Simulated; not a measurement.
# GaH6PSi: a spread of methods and bases

Aim: run GaH6PSi under a spread of inputs, and see what each costs and gives.

Computed with an electronic-structure code, Gaussian basis. Level: the settings change from run to run.

## 1. The relaxed structure

The geometry comes from an earlier relaxation with PBE0-D4 in a triple-zeta def2 set; it is a stationary point, not always the lowest conformer.

SMILES `P[SiH2][GaH2]`, 9 atoms, charge 0, spin multiplicity 1.

Atoms are counted from 1 here; the program's logs count them from 0.

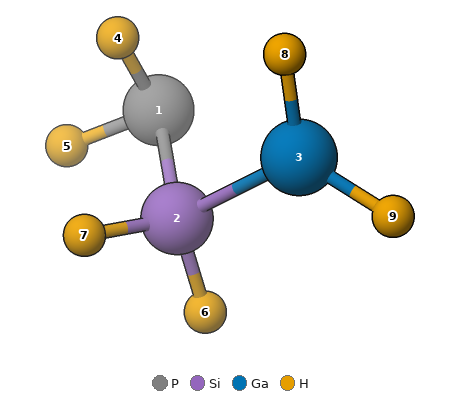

The geometry (phosphorus grey, silicon purple, gallium blue, hydrogen amber); atoms are numbered from 1 in the order of the file.

## 2. PBE0-DH/def2-TZVPD

Set apart from the defaults: finite nuclei, high accuracy.

in.yaml

```yaml
crystal:
  periodic: [false, false, false]
  atoms:
    - {symbol: P, position_ang: [-1.541083, 0.950184, -0.913932]}
    - {symbol: Si, position_ang: [0.530514, 0.592855, -0.069229]}
    - {symbol: Ga, position_ang: [0.429005, -1.314510, 1.406119]}
    - {symbol: H, position_ang: [-1.541353, -0.248591, -1.676249]}
    - {symbol: H, position_ang: [-1.104982, 1.751644, -2.002494]}
    - {symbol: H, position_ang: [0.924799, 1.842999, 0.637804]}
    - {symbol: H, position_ang: [1.540098, 0.349800, -1.141925]}
    - {symbol: H, position_ang: [-0.097993, -2.687220, 0.844411]}
    - {symbol: H, position_ang: [0.861016, -1.237152, 2.915485]}
basis:
  gaussian: {orbitals: def2-TZVPD, nuclear_model: gaussian}
hamiltonian: {xc: {name: PBE0-DH}}
accuracy: high
output: {forces: true}
```

Command:

```sh
dft run in.yaml --threads 2 --pin off --events-out ev --progress --plain --max-ram 4352MiB
```

The log of the run:

```text
Functional definition: PBE0-DH
  name "PBE0-DH"
  cite "Brémond & Adamo, J. Chem. Phys. 135, 024106 (2011) doi:10.1063/1.3604569"
  cite "Perdew, Burke & Ernzerhof, Phys. Rev. Lett. 77, 3865 (1996) doi:10.1103/PhysRevLett.77.3865"
  parameter a = 1/2
  parameter c = 1/8
  exchange = (1 - a)*pbe_x + a*exact_x
  correlation = (1 - c)*pbe_c + c*(mp2_os + mp2_ss)
3280 factors; integrals over basis functions are off by at most 4.3e-9 eV
mean field evaluation 1: about -69621.1434 eV, gradient 1.7e1 eV
mean field evaluation 2: about -69621.2944 eV, gradient 1.7e1 eV
mean field evaluation 4: about -69621.9635 eV, gradient 2.5e0 eV
mean field evaluation 8: about -69621.9730 eV, gradient 1.2e-1 eV
mean field evaluation 16: about -69621.9731 eV, gradient 1.2e-4 eV
mean field -69621.97307902 eV, -2558.5603191856 hartree, gradient 6.5e-8 eV, S^2 0.000000; 0 other end points of the search recorded, 0 dependent functions left out
19 core orbitals not correlated: weight in the atoms' cores, before any rotation towards them, 1.000 or more for the frozen orbitals, at most 0.000 for the correlated occupied ones
reference -69621.97308183 eV, -2558.5603192888 hartree; 14, 14 occupied and 161, 161 virtual orbitals, 3280 factors
second order -17.25079675 eV of doubles, -0.00000000 eV of singles
the calculation of the forces begins
Total energy: -69624.12943142 eV, -2558.6395636748 hartree
Atom 0 at    -1.541083     0.950184    -0.913932 Å, force     0.135232    -0.050309    -0.158183 eV/Å
Atom 1 at     0.530514     0.592855    -0.069229 Å, force     0.018983     0.045005    -0.016916 eV/Å
Atom 2 at     0.429005    -1.314510     1.406119 Å, force    -0.004503    -0.044862     0.040910 eV/Å
Atom 3 at    -1.541353    -0.248591    -1.676249 Å, force    -0.012966     0.095759     0.070367 eV/Å
Atom 4 at    -1.104982     1.751644    -2.002494 Å, force    -0.047083    -0.055054     0.098636 eV/Å
Atom 5 at     0.924799     1.842999     0.637804 Å, force    -0.024223    -0.074811    -0.042566 eV/Å
Atom 6 at     1.540098     0.349800    -1.141925 Å, force    -0.072726     0.019545     0.060161 eV/Å
Atom 7 at    -0.097993    -2.687220     0.844411 Å, force     0.028111     0.068283     0.028849 eV/Å
Atom 8 at     0.861016    -1.237152     2.915485 Å, force    -0.020825    -0.003555    -0.081258 eV/Å
Dipole moment:     0.125399    -0.044578    -0.071400 e Å
```

Wall time 63 s (2 threads of Arm Neoverse V2, shared host); peak memory 1.1 GiB.

Largest force 0.214 eV/Å, dipole 0.73 D.

## 3. B2PLYP/6-31G*

Set apart from the defaults: a grid of angular degree 11, the search for lower states set to light.

in.yaml, as its differences from that of step 2:

```diff
@@ -13,5 +13,5 @@
 basis:
-  gaussian: {orbitals: def2-TZVPD, nuclear_model: gaussian}
-hamiltonian: {xc: {name: PBE0-DH}}
-accuracy: high
+  gaussian: {orbitals: "6-31G*", final_grid: {core_spheres: 5, valence_spheres: 4, degree: 11}}
+hamiltonian: {xc: {name: B2PLYP}}
+scf: {lower_state_search: light}
 output: {forces: true}
```

Launched as before.

The log of the run:

```text
Functional definition: B2PLYP
  name "B2PLYP"
  cite "Grimme, J. Chem. Phys. 124, 034108 (2006) doi:10.1063/1.2148954"
  cite "Becke, Phys. Rev. A 38, 3098 (1988) doi:10.1103/PhysRevA.38.3098"
  cite "Lee, Yang & Parr, Phys. Rev. B 37, 785 (1988) doi:10.1103/PhysRevB.37.785"
  parameter a = 0.53
  parameter c = 0.27
  exchange = (1 - a)*b88_x + a*exact_x
  correlation = (1 - c)*lyp_c + c*(mp2_os + mp2_ss)
833 factors; integrals over basis functions are off by at most 7.6e-4 eV
mean field evaluation 1: about -69610.7004 eV, gradient 1.4e1 eV
mean field evaluation 2: about -69610.8780 eV, gradient 1.4e1 eV
mean field evaluation 4: about -69611.4179 eV, gradient 2.2e0 eV
mean field evaluation 8: about -69611.4258 eV, gradient 8.9e-2 eV
mean field evaluation 16: about -69611.4259 eV, gradient 6.2e-5 eV
mean field -69611.42587513 eV, -2558.1727165921 hartree, gradient 2.5e-6 eV, S^2 0.000000; 0 other end points of the search recorded, 0 dependent functions left out
19 core orbitals not correlated: weight in the atoms' cores, before any rotation towards them, 1.000 or more for the frozen orbitals, at most 0.000 for the correlated occupied ones
reference -69611.42600227 eV, -2558.1727212641 hartree; 14, 14 occupied and 52, 52 virtual orbitals, 833 factors
second order -14.38816687 eV of doubles, -0.00000000 eV of singles
the calculation of the forces begins
Total energy: -69615.31080732 eV, -2558.3154852167 hartree
Atom 0 at    -1.541083     0.950184    -0.913932 Å, force    -0.028882    -0.004559    -0.176651 eV/Å
Atom 1 at     0.530514     0.592855    -0.069229 Å, force     0.129432     0.045498     0.066650 eV/Å
Atom 2 at     0.429005    -1.314510     1.406119 Å, force     0.045452    -0.011194     0.056496 eV/Å
Atom 3 at    -1.541353    -0.248591    -1.676249 Å, force    -0.073195     0.017209     0.001488 eV/Å
Atom 4 at    -1.104982     1.751644    -2.002494 Å, force    -0.058189     0.029149     0.011393 eV/Å
Atom 5 at     0.924799     1.842999     0.637804 Å, force     0.016235    -0.033926    -0.005930 eV/Å
Atom 6 at     1.540098     0.349800    -1.141925 Å, force    -0.024114     0.016986     0.013434 eV/Å
Atom 7 at    -0.097993    -2.687220     0.844411 Å, force    -0.015578    -0.048750    -0.010845 eV/Å
Atom 8 at     0.861016    -1.237152     2.915485 Å, force     0.008839    -0.010412     0.043965 eV/Å
Dipole moment:     0.156816    -0.052698    -0.101729 e Å
```

It took 2.4 s on 2 threads of Arm Neoverse V2, shared host.

Largest force 0.179 eV/Å, dipole 0.93 D.

## 4. wB97/def2-mTZVP

Set apart from the defaults: atoms shaken by 0.03 Å.

in.yaml

```yaml
crystal:
  periodic: [false, false, false]
  atoms:
    - {symbol: P, position_ang: [-1.494739, 0.918246, -0.882654]}
    - {symbol: Si, position_ang: [0.566171, 0.612501, -0.109200]}
    - {symbol: Ga, position_ang: [0.417241, -1.335700, 1.349721]}
    - {symbol: H, position_ang: [-1.594307, -0.276568, -1.665425]}
    - {symbol: H, position_ang: [-1.148727, 1.698918, -2.006333]}
    - {symbol: H, position_ang: [0.958142, 1.875444, 0.630473]}
    - {symbol: H, position_ang: [1.559301, 0.327090, -1.112762]}
    - {symbol: H, position_ang: [-0.093440, -2.669957, 0.819428]}
    - {symbol: H, position_ang: [0.862561, -1.258356, 2.903735]}
basis:
  gaussian: {orbitals: def2-mTZVP}
hamiltonian: {xc: {name: wB97}}
```

The command is unchanged.

The log of the run:

```text
Functional definition: wB97
  name "wB97"
  cite "Chai & Head-Gordon, J. Chem. Phys. 128, 084106 (2008) doi:10.1063/1.2834918"
  cite "Becke, J. Chem. Phys. 107, 8554 (1997) doi:10.1063/1.475007"
  parameter omega = 0.4/bohr
  parameter cx1 = 1.13116
  parameter cx2 = -2.74915
  parameter cx3 = 12.0900
  parameter cx4 = -5.71642
  parameter css1 = -2.55352
  parameter css2 = 11.8926
  parameter css3 = -26.9452
  parameter css4 = 17.0927
  parameter cos1 = 3.99051
  parameter cos2 = -17.0066
  parameter cos3 = 1.07292
  parameter cos4 = 8.88211
  # The coefficients of nought are those of the uniform gas.
  exchange = spin_sum(e_x_unif_sr(omega)*poly(b97_u_x, 1, cx1, cx2, cx3, cx4)) + exact_x_lr(omega)
  correlation = spin_sum(e_c_pw_same_spin*poly(b97_u_same, 1, css1, css2, css3, css4))
      + integral(e_c_pw_opposite_spin*poly(b97_u_opposite, 1, cos1, cos2, cos3, cos4))
1074 factors; their error is unknown
398 factors; integrals over basis functions are off by at most 9.3e-6 eV
mean field evaluation 1: about -69644.0921 eV, gradient 2.4e1 eV
mean field evaluation 2: about -69644.6330 eV, gradient 2.5e1 eV
mean field evaluation 4: about -69645.1176 eV, gradient 6.9e-1 eV
mean field evaluation 8: about -69645.0938 eV, gradient 8.4e-2 eV
mean field evaluation 16: about -69645.0939 eV, gradient 1.7e-5 eV
mean field -69645.09386926 eV, -2559.4099925550 hartree, gradient 1.7e-5 eV, S^2 0.000000; 0 other end points of the search recorded, 0 dependent functions left out
reference -69645.09385641 eV, -2559.4099920829 hartree; 33, 33 occupied and 65, 65 virtual orbitals, 1074 factors
Total energy: -69645.09385641 eV, -2559.4099920829 hartree
```

It took 4 s on 2 threads of Arm Neoverse V2, shared host.

## 5. RPBE/6-31G

Options: atoms shaken by 0.08 Å, finite nuclei, a point charge of 0.50 e beside it.

in.yaml

```yaml
crystal:
  periodic: [false, false, false]
  atoms:
    - {symbol: P, position_ang: [-1.567836, 0.901981, -0.768793]}
    - {symbol: Si, position_ang: [0.632932, 0.571157, 0.013488]}
    - {symbol: Ga, position_ang: [0.313863, -1.342656, 1.353046]}
    - {symbol: H, position_ang: [-1.499089, -0.315830, -1.749967]}
    - {symbol: H, position_ang: [-1.157791, 1.793596, -2.189185]}
    - {symbol: H, position_ang: [0.991423, 1.842523, 0.687546]}
    - {symbol: H, position_ang: [1.459594, 0.308287, -1.237243]}
    - {symbol: H, position_ang: [-0.216143, -2.698851, 0.833232]}
    - {symbol: H, position_ang: [0.802558, -1.233724, 2.877011]}
basis:
  gaussian: {orbitals: 6-31G, nuclear_model: gaussian, point_charges: [{charge: 0.50, position_ang: [4.051, -0.339, -0.685]}]}
hamiltonian: {xc: {name: RPBE}}
output: {forces: true}
```

The command is unchanged.

The log of the run:

```text
Functional definition: RPBE
  name "RPBE"
  cite "Hammer, Hansen & Nørskov, Phys. Rev. B 59, 7413 (1999) doi:10.1103/PhysRevB.59.7413"
  cite "Perdew, Burke & Ernzerhof, Phys. Rev. Lett. 77, 3865 (1996) doi:10.1103/PhysRevLett.77.3865"
  parameter kappa = 0.804
  parameter beta = 0.06672455060314922
  exchange = rpbe_x(kappa = kappa, mu = beta*pi^2/3)
  correlation = pbe_c(beta = beta)
722 factors; integrals over basis functions are off by at most 5.9e-4 eV
mean field evaluation 1: about -69624.0054 eV, gradient 2.3e1 eV
mean field evaluation 2: about -69624.1256 eV, gradient 2.7e1 eV
mean field evaluation 4: about -69625.1192 eV, gradient 1.0e0 eV
mean field evaluation 8: about -69625.1126 eV, gradient 1.6e-2 eV
mean field -69625.11255542 eV, -2558.6756928155 hartree, gradient 5.4e-6 eV, S^2 0.000000; 0 other end points of the search recorded, 0 dependent functions left out
the calculation of the forces begins
reference -69625.11260975 eV, -2558.6756948119 hartree; 33, 33 occupied and 34, 34 virtual orbitals, 722 factors
Total energy: -69625.11260975 eV, -2558.6756948119 hartree
Atom 0 at    -1.567836     0.901981    -0.768793 Å, force     0.229776     0.333734    -3.371026 eV/Å
Atom 1 at     0.632932     0.571157     0.013488 Å, force    -0.364869    -0.057734    -0.783188 eV/Å
Atom 2 at     0.313863    -1.342656     1.353046 Å, force     0.487381    -0.358659     1.143269 eV/Å
Atom 3 at    -1.499089    -0.315830    -1.749967 Å, force    -0.157713     0.766959     1.064515 eV/Å
Atom 4 at    -1.157791     1.793596    -2.189185 Å, force    -0.531784    -0.951801     2.180728 eV/Å
Atom 5 at     0.991423     1.842523     0.687546 Å, force     0.357789     0.404215     0.204021 eV/Å
Atom 6 at     1.459594     0.308287    -1.237243 Å, force     0.394668     0.085937     0.035035 eV/Å
Atom 7 at    -0.216143    -2.698851     0.833232 Å, force    -0.216261    -0.243801    -0.259688 eV/Å
Atom 8 at     0.802558    -1.233724     2.877011 Å, force    -0.163168    -0.022790    -0.178223 eV/Å
Dipole moment:    -0.039747    -0.112156     0.000043 e Å
```

Wall time 1.5 s (2 threads of Arm Neoverse V2, shared host).

Largest force 3.395 eV/Å, dipole 0.57 D.

## 6. PBE/ANO-RCC-VTZP

Set apart from the defaults: multiplicity 3.

in.yaml

```yaml
crystal:
  periodic: [false, false, false]
  atoms:
    - {symbol: P, position_ang: [-1.541083, 0.950184, -0.913932]}
    - {symbol: Si, position_ang: [0.530514, 0.592855, -0.069229]}
    - {symbol: Ga, position_ang: [0.429005, -1.314510, 1.406119]}
    - {symbol: H, position_ang: [-1.541353, -0.248591, -1.676249]}
    - {symbol: H, position_ang: [-1.104982, 1.751644, -2.002494]}
    - {symbol: H, position_ang: [0.924799, 1.842999, 0.637804]}
    - {symbol: H, position_ang: [1.540098, 0.349800, -1.141925]}
    - {symbol: H, position_ang: [-0.097993, -2.687220, 0.844411]}
    - {symbol: H, position_ang: [0.861016, -1.237152, 2.915485]}
basis:
  gaussian: {orbitals: ANO-RCC-VTZP}
magnetization: {spin_polarized: true, initial_magnetization: 2}
hamiltonian: {xc: {name: PBE}}
output: {forces: true}
```

Launched as before.

The log of the run:

```text
Functional definition: PBE
  name "PBE"
  cite "Perdew, Burke & Ernzerhof, Phys. Rev. Lett. 77, 3865 (1996) doi:10.1103/PhysRevLett.77.3865"
  parent pbe
  parameter kappa = 0.804
  parameter beta = 0.06672455060314922
  exchange = pbe_x(kappa = kappa, mu = beta*pi^2/3)
  correlation = pbe_c(beta = beta)
1476 factors; their error is unknown
mean field evaluation 1: about -70177.9362 eV, gradient 2.6e1 eV
mean field evaluation 2: about -70177.0526 eV, gradient 4.4e1 eV
mean field evaluation 4: about -70180.2418 eV, gradient 2.9e0 eV
mean field evaluation 8: about -70180.3332 eV, gradient 2.8e-1 eV
mean field evaluation 16: about -70180.2891 eV, gradient 2.3e-3 eV
mean field evaluation 32: about -70176.6345 eV, gradient 1.1e1 eV
mean field -70180.28909034 eV, -2579.0780541616 hartree, gradient 2.3e-5 eV, S^2 2.003313; 7 other end points of the search recorded, 0 dependent functions left out
the calculation of the forces begins
reference -70180.28917596 eV, -2579.0780573079 hartree; 34, 32 occupied and 161, 163 virtual orbitals, 1476 factors
Total energy: -70180.28917596 eV, -2579.0780573079 hartree
Relativity: scalar
Atom 0 at    -1.541083     0.950184    -0.913932 Å, force    -0.752763    -0.209727     0.632883 eV/Å
Atom 1 at     0.530514     0.592855    -0.069229 Å, force     0.151079     0.649050    -0.590212 eV/Å
Atom 2 at     0.429005    -1.314510     1.406119 Å, force    -0.129618    -1.263021     0.967056 eV/Å
Atom 3 at    -1.541353    -0.248591    -1.676249 Å, force     0.009151    -0.138377    -0.138569 eV/Å
Atom 4 at    -1.104982     1.751644    -2.002494 Å, force     0.389241     0.139602    -0.377436 eV/Å
Atom 5 at     0.924799     1.842999     0.637804 Å, force     0.101465    -0.092582     0.352017 eV/Å
Atom 6 at     1.540098     0.349800    -1.141925 Å, force     0.164783    -0.140213    -0.095728 eV/Å
Atom 7 at    -0.097993    -2.687220     0.844411 Å, force    -0.027249     0.381494    -0.561390 eV/Å
Atom 8 at     0.861016    -1.237152     2.915485 Å, force     0.093911     0.673774    -0.188621 eV/Å
Dipole moment:     0.019837     0.292326    -0.353400 e Å
```

Wall time 25 s (2 threads of Arm Neoverse V2, shared host); peak memory 0.58 GiB.

Largest force 1.596 eV/Å, dipole 2.20 D, ⟨S²⟩ 2.003.

## 7. BHLYP/def2-mTZVPP

Options: D3(BJ) with three-body dispersion.

in.yaml, as its differences from that of step 6:

```diff
@@ -13,5 +13,4 @@
 basis:
-  gaussian: {orbitals: ANO-RCC-VTZP}
-magnetization: {spin_polarized: true, initial_magnetization: 2}
-hamiltonian: {xc: {name: PBE}}
+  gaussian: {orbitals: def2-mTZVPP}
+hamiltonian: {xc: {name: BHLYP}, dispersion: d3bjatm}
 output: {forces: true}
```

Same command.

The log of the run:

```text
Functional definition: BHLYP
  name "BHLYP"
  cite "Becke, J. Chem. Phys. 98, 1372 (1993) doi:10.1063/1.464304"
  cite "Becke, Phys. Rev. A 38, 3098 (1988) doi:10.1103/PhysRevA.38.3098"
  cite "Lee, Yang & Parr, Phys. Rev. B 37, 785 (1988) doi:10.1103/PhysRevB.37.785"
  parameter a = 0.5
  exchange = (1 - a)*b88_x + a*exact_x
  correlation = lyp_c
1130 factors; integrals over basis functions are off by at most 1.5e-3 eV
mean field evaluation 1: about -69640.4087 eV, gradient 1.7e1 eV
mean field evaluation 2: about -69640.7868 eV, gradient 1.6e1 eV
mean field evaluation 4: about -69641.0496 eV, gradient 6.5e-1 eV
mean field evaluation 8: about -69641.0926 eV, gradient 4.2e-2 eV
mean field evaluation 16: about -69641.0926 eV, gradient 3.0e-5 eV
mean field -69641.09260531 eV, -2559.2629488170 hartree, gradient 3.0e-5 eV, S^2 0.000000; 0 other end points of the search recorded, 0 dependent functions left out
the calculation of the forces begins
reference -69641.09280487 eV, -2559.2629561510 hartree; 33, 33 occupied and 87, 87 virtual orbitals, 1130 factors
Total energy: -69641.42833244 eV, -2559.2752865617 hartree
Atom 0 at    -1.541083     0.950184    -0.913932 Å, force     0.116087    -0.090802    -0.418400 eV/Å
Atom 1 at     0.530514     0.592855    -0.069229 Å, force     0.320599     0.202955     0.002342 eV/Å
Atom 2 at     0.429005    -1.314510     1.406119 Å, force    -0.011161    -0.108670     0.081437 eV/Å
Atom 3 at    -1.541353    -0.248591    -1.676249 Å, force    -0.052261     0.181556     0.143111 eV/Å
Atom 4 at    -1.104982     1.751644    -2.002494 Å, force    -0.111552    -0.090238     0.193432 eV/Å
Atom 5 at     0.924799     1.842999     0.637804 Å, force    -0.061396    -0.224939    -0.136882 eV/Å
Atom 6 at     1.540098     0.349800    -1.141925 Å, force    -0.206997     0.063939     0.181401 eV/Å
Atom 7 at    -0.097993    -2.687220     0.844411 Å, force     0.038423     0.088848     0.057688 eV/Å
Atom 8 at     0.861016    -1.237152     2.915485 Å, force    -0.031741    -0.022649    -0.104127 eV/Å
Dipole moment:     0.143342    -0.053070    -0.070342 e Å
```

Wall time 2.7 s (2 threads of Arm Neoverse V2, shared host).

Largest force 0.444 eV/Å, dipole 0.81 D.

## 8. r2SCAN50/STO-3G

This run has atoms shaken by 0.08 Å, D3(BJ) with three-body dispersion.

in.yaml

```yaml
crystal:
  periodic: [false, false, false]
  atoms:
    - {symbol: P, position_ang: [-1.664100, 1.040438, -0.879793]}
    - {symbol: Si, position_ang: [0.330598, 0.560230, -0.154306]}
    - {symbol: Ga, position_ang: [0.481284, -1.288806, 1.322449]}
    - {symbol: H, position_ang: [-1.486903, -0.235804, -1.579494]}
    - {symbol: H, position_ang: [-1.176412, 1.634485, -2.011051]}
    - {symbol: H, position_ang: [1.092813, 1.747847, 0.445518]}
    - {symbol: H, position_ang: [1.470346, 0.447079, -1.064134]}
    - {symbol: H, position_ang: [-0.076309, -2.702245, 0.779173]}
    - {symbol: H, position_ang: [0.847834, -1.238169, 2.956295]}
basis:
  gaussian: {orbitals: STO-3G}
hamiltonian: {xc: {name: r2SCAN50}, dispersion: d3bjatm}
```

The command is unchanged.

The log of the run:

```text
Functional definition: r2SCAN50
  name "r2SCAN50"
  cite "Bursch, Neugebauer, Ehlert & Grimme, J. Chem. Phys. 156, 134105 (2022) doi:10.1063/5.0086040"
  cite "Furness, Kaplan, Ning, Perdew & Sun, J. Phys. Chem. Lett. 11, 8208 (2020) doi:10.1021/acs.jpclett.0c02405"
  cite "Furness, Kaplan, Ning, Perdew & Sun, J. Phys. Chem. Lett. 11, 9248 (2020) doi:10.1021/acs.jpclett.0c03077"
  parent r2scan
  parameter a = 0.5
  parameter k0 = 0.174
  parameter k1 = 0.065
  parameter a1 = 4.9479
  exchange = (1 - a)*r2scan_x(k0 = k0, k1 = k1, a1 = a1) + a*exact_x
  correlation = r2scan_c
453 factors; integrals over basis functions are off by at most 7.6e-5 eV
mean field evaluation 1: about -68723.4388 eV, gradient 2.2e2 eV
mean field evaluation 2: about -68770.7434 eV, gradient 7.3e1 eV
mean field evaluation 4: about -68824.4568 eV, gradient 3.4e1 eV
mean field evaluation 8: about -68830.3008 eV, gradient 3.6e0 eV
mean field evaluation 16: about -68830.6511 eV, gradient 2.2e-1 eV
mean field evaluation 32: about -68829.5324 eV, gradient 1.5e1 eV
mean field evaluation 64: about -68824.6471 eV, gradient 3.6e1 eV
mean field -68830.65619387 eV, -2529.4799600302 hartree, gradient 8.1e-6 eV, S^2 0.000000; 6 other end points of the search recorded, 0 dependent functions left out
reference -68830.65619803 eV, -2529.4799601831 hartree; 33, 33 occupied and 9, 9 virtual orbitals, 453 factors
Total energy: -68830.73626984 eV, -2529.4829027681 hartree
```

Run time: 5.5 s. Hardware: 2 threads of Arm Neoverse V2, shared host.

(Continued in part 2 of 2.)
